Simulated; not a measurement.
# Zone-centre vibrations of RbBr

RbBr in the cubic space group Fm3̄m, with a = 6.668 Å. The modes were computed with LDA by linear response (a plane-wave cutoff of 490 eV and 6 × 6 × 6 k-points), at the computed lattice constants. Each line is drawn with a width of 4 cm⁻¹, chosen for the plot; the lines are those of transverse modes, and the longitudinal ones of polar modes lie higher.

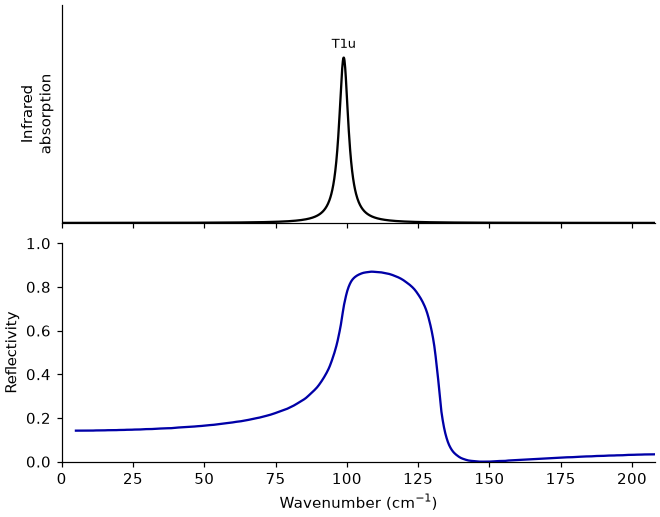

With two atoms in the primitive cell there are 3 optical modes. The two transverse ones lie at 98.9 cm⁻¹; the longitudinal one is lifted by its electric field. The vibrations raise the dielectric constant from 2.73 (electrons alone) to 4.87. By the Lyddane–Sachs–Teller relation the longitudinal partner of the single infrared mode then lies at 132 cm⁻¹. More than 80 % of the light is reflected from about 100 to 125 cm⁻¹: the reststrahlen band. The reflectivity treats each mode as an oscillator whose damping is assumed to be 2 % of its frequency.

Run time: 23 s on 2 threads of Arm Neoverse N1, shared host (DFPT phonons, LDA, RbBr, 2 atoms, k-mesh 6×6×6, cutoff 489.8 eV).
